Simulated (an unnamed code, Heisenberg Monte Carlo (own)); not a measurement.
## Nickel: the spin model worked by hand

Given the computed couplings of Nickel, work out by hand what they imply, and check the program's own numbers.

Method: LDA; plane-wave spin-polarised DFT, collinear, default PAW files, exchange couplings from one run's states, in the unnamed code.

In doubt: couplings from runs with rigid moments are approximate, which bears on exchange couplings and what follows from them.

### 1. Set-up

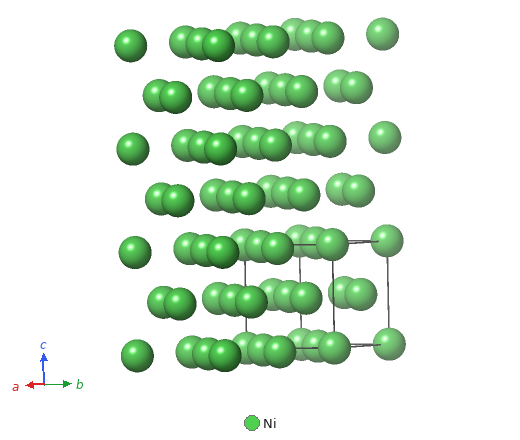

Start, viewed slightly off an axis; nickel green. 3×1×3 cells are drawn. This picture shows the conventional cell, with its axes. Some periodic images of atoms are drawn too.

### 2. What the run gave

The input, input.yaml:

```yaml
crystal:
  lattice:
    - [0.0, 1.761935, 1.761935]
    - [1.761935, 0.0, 1.761935]
    - [1.761935, 1.761935, 0.0]
  atoms:
    - { symbol: Ni, position: [0.0, 0.0, 0.0], spin: 0.6 }
magnetization:
  spin_polarized: true
kpoints:
  mp_grid: { grid: [22, 22, 22] }
  band_path:
    path:
      - [0.0, 0.0, 0.0]
      - [0.5, 0.0, 0.5]
      - [0.625, 0.25, 0.625]
      - [0.375, 0.375, 0.75]
      - [0.0, 0.0, 0.0]
      - [0.5, 0.5, 0.5]
      - [0.5, 0.25, 0.75]
    npoints: 11
hamiltonian:
  xc: lda
scf:
  occupations: { method: fermi_dirac, width: 0.1 }
  lower_state_search: "off"
output:
  write_bands: true
  eigenstates:
    nscf_kmesh: { grid: [24, 24, 24] }
    top_band: c18
    exchange_couplings: { magnetic: [{ species: Ni }] }
checkpoint:
  read: ground.run
```

Command:

```bash
> dft run input.yaml --threads 2 --pin off --max-ram 5120MiB --backend cpu --events-out ev --progress --plain --runs-dir out
```

Numbers of over 12 decimals in the logs are rounded to 6 here.

What it wrote:

```text
[...]
k-point 0 ↑: bands = [... 5 lower, 15.2104, 15.2104, 15.2104, 16.3552, 16.3552, 41.1118, 44.9085, 44.9085, ... 1 higher]
  k-point 1 ↑: bands = [... 5 lower, 15.1890, 15.2289, 15.2289, 16.3471, 16.3471, 40.8685, 43.6900, 44.6717, ... 1 higher]
  k-point 2 ↑: bands = [... 5 lower, 15.1289, 15.2800, 15.2800, 16.3276, 16.3276, 39.6972, 42.4847, 44.1846, ... 1 higher]
  k-point 327 ↓: bands = [... 5 lower, 14.8853, 15.3038, 16.8904, 17.9355, 24.7831, 26.1320, 27.7006, 28.6916, ... 1 higher]
[key lines of the parts left out:]
SCF converged after 2 iterations
Magnetization: 0.6056 μB (9.3028 up, 8.6972 down)
Free energy (F): -5773.351666 eV
Fermi energy:    17.572698 eV
```

Run time: 18 min. Hardware: 2 threads of Arm Neoverse V2, shared host; peak memory 1.6 GiB.

This run about the ferromagnetic state, at constrained moments, gave the couplings below. The convention is E = −Σ J_ij e_i·e_j over ordered pairs of unit vectors, so every pair counts twice and J > 0 favours parallel moments. The Ni atoms that carry the moments see the same couplings, so one of them stands for all; s is +1 for neighbours whose moment is parallel in this state and −1 for opposed ones.

| distance (Å) | neighbours z | s | J (meV) |
| --- | --- | --- | --- |
| 2.49 | 12 | +1 | 5.21 |
| 3.52 | 6 | +1 | -0.996 |
| 4.32 | 24 | +1 | 0.424 |
| 4.98 | 12 | +1 | -0.00338 |
| 5.57 | 24 | +1 | -0.0028 |
| 6.10 | 8 | +1 | -0.243 |
| 6.59 | 48 | +1 | 0.138 |
| 7.05 | 6 | +1 | -0.0139 |
| 7.48 | 24 | +1 | -0.0206 |
| 7.48 | 12 | +1 | -0.323 |

Shells beyond 7.48 Å are left out: from this cut on the running sum stays, over the next shells, within 2.5 % of the sum out to 10.0 Å, so closeness to the program's value is partly built in; the exercise shows the formula.

### 3. Mean-field temperature

In mean field each spin sees h = 2 J₀ m along its own direction, with J₀ = Σ z s J (the 2 comes from counting each pair twice). For classical unit spins m = coth x − 1/x with x = h/k_BT, which is x/3 for small x, so order sets in at k_BT = 2 J₀/3.

| distance (Å) | z × s × J | term (meV) | running J₀ (meV) | 2 J₀/3k_B (K) |
| --- | --- | --- | --- | --- |
| 2.49 | 12 × (+1) × (5.21) | 62.5 | 62.5 | 484 |
| 3.52 | 6 × (+1) × (-0.996) | -5.98 | 56.5 | 437 |
| 4.32 | 24 × (+1) × (0.424) | 10.2 | 66.7 | 516 |
| 4.98 | 12 × (+1) × (-0.00338) | -0.0406 | 66.7 | 516 |
| 5.57 | 24 × (+1) × (-0.0028) | -0.0672 | 66.6 | 515 |
| 6.10 | 8 × (+1) × (-0.243) | -1.94 | 64.7 | 500 |
| 6.59 | 48 × (+1) × (0.138) | 6.62 | 71.3 | 552 |
| 7.05 | 6 × (+1) × (-0.0139) | -0.0834 | 71.2 | 551 |
| 7.48 | 24 × (+1) × (-0.0206) | -0.494 | 70.7 | 547 |
| 7.48 | 12 × (+1) × (-0.323) | -3.88 | 66.8 | 517 |

With k_B = 0.08617 meV/K: T = 2 × 66.84 / (3 × 0.08617) = 517 K. The program, summing all shells, gives 529 K.

### 4. A magnon energy

A small precession e_i ∝ exp(iq·R_i) about the ferromagnet obeys ħω(q) = (2g/μ)[J(0) − J(q)], without damping, with g = 2, μ = 0.6033 the moment in Bohr magnetons that a rotation carries, and J(q) = Σ J cos(q·R). At the point X, q = (0.500, 0.000, 0.500) in fractions of the reciprocal vectors:

| distance (Å) | z | Σ cos(q·R) | (z − Σ cos) × J (meV) |
| --- | --- | --- | --- |
| 2.49 | 12 | -4.00 | 83.4 |
| 3.52 | 6 | 6.00 | 0 |
| 4.32 | 24 | -8.00 | 13.6 |
| 4.98 | 12 | 12.00 | 0 |
| 5.57 | 24 | -8.00 | -0.0896 |
| 6.10 | 8 | 8.00 | 0 |
| 6.59 | 48 | -16.00 | 8.83 |
| 7.05 | 6 | 6.00 | 0 |
| 7.48 | 24 | -8.00 | -0.659 |
| 7.48 | 12 | -4.00 | -5.17 |

The sum is 99.8 meV, so ħω = 4 × 99.84 / 0.6033 = 662 meV. The program's branch has 649 meV there.

### 5. Outcome

- J₀ from the table: 66.8 meV
- mean-field temperature by hand: 517 K
- mean-field temperature of the program: 529 K
- magnon at X, by hand and by the program: 662 and 649 meV

**Reading.** The table gives J₀ = 66.8 meV and a mean-field temperature of 517 K, 2.3 % from the program's value. Summed by distance, the neighbours at 2.49 Å support the order most, with 62.5 meV. The negative terms, 7 of 10, work against the order and lower J₀ by 12.5 meV together. Fluctuations lower the estimate: 420 K by Tyablikov, 403 K by Monte Carlo (own code), smoothed heat-capacity peak and 450 K by its susceptibility peak, against 529 K in mean field.

Caveats: In sibling runs with other settings (the kind of rotation; 1 of 1 at rigid moments) this order has 351 K in mean field. This exercise is set only for crystals whose listed pairs give the program's mean-field value within 4 %, so that agreement is no test of the method. Temperatures are for classical spins of fixed length. Moments collapsed or turned in other starts, so a Heisenberg model is a rough guide here. The cell is a database entry; whether it is the phase that this substance takes at low temperature was not checked, so the results belong to this structure alone. The program's own search for lower states was off in the run that this rests on.

[Logs and program files are shortened in this print: banners, set-up blocks, solver, clock and traceback lines can be left out without a mark of their own.]

[Logs are printed without paths, hosts, clocks, repeated set-up lines and the standing remarks that a program may print on its own settings, such as how far it seeks lower states.]

[Hosts, paths, dates, database ids (printed as entryN), source tags and the programs' standing remarks are cut or masked in the printed files.]

[Where a cell is said to come from a database of computed structures, the database is the Materials Project.]
